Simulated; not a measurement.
# 1T-GeI₂ monolayer compressed by 2 %: X-ray emission and the states behind it

1T-GeI₂ monolayer compressed by 2 %, with a = 4.047 Å in the plane. Computed with PBEsol (a plane-wave cutoff of 420 eV and 6 × 6 × 1 k-points). Each emission line was made from the density of states around the emitting atom, broadened by 0.5 eV (Gaussian, full width), by the core hole's lifetime and by 0.03 eV more for each eV of depth, for the lifetime of the hole that is left in the band, without transition matrix elements; energies count from the valence-band top, not from the core level.

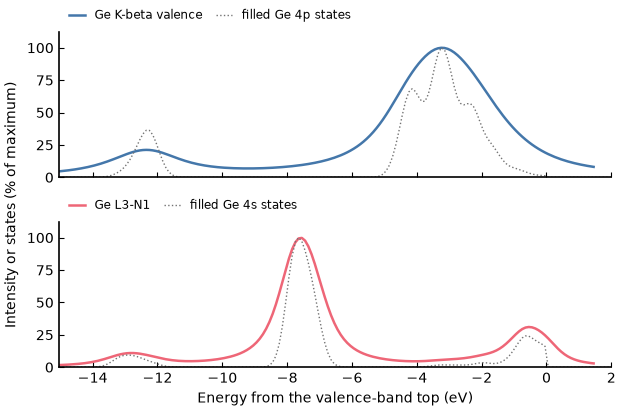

Maxima of at least 15 % of a line's height: Ge K-beta valence at −12.3 eV (21 %) and −3.2 eV (100 %); Ge L3-N1 at −7.6 eV (100 %) and −0.5 eV (31 %). Each line shows only some of the states around its own atom: Ge K-beta valence the p states of Ge; Ge L3-N1 the s states of Ge.

Spin–orbit coupling is left out; with I it would split and shift some states.

Measured cost: 4.6 s on 4 threads of Arm Neoverse V2, shared host (SCF, states at listed k-points and DOS, PBEsol, GeI2, 3 atoms, k-mesh 6×6×1, cutoff 420 eV).
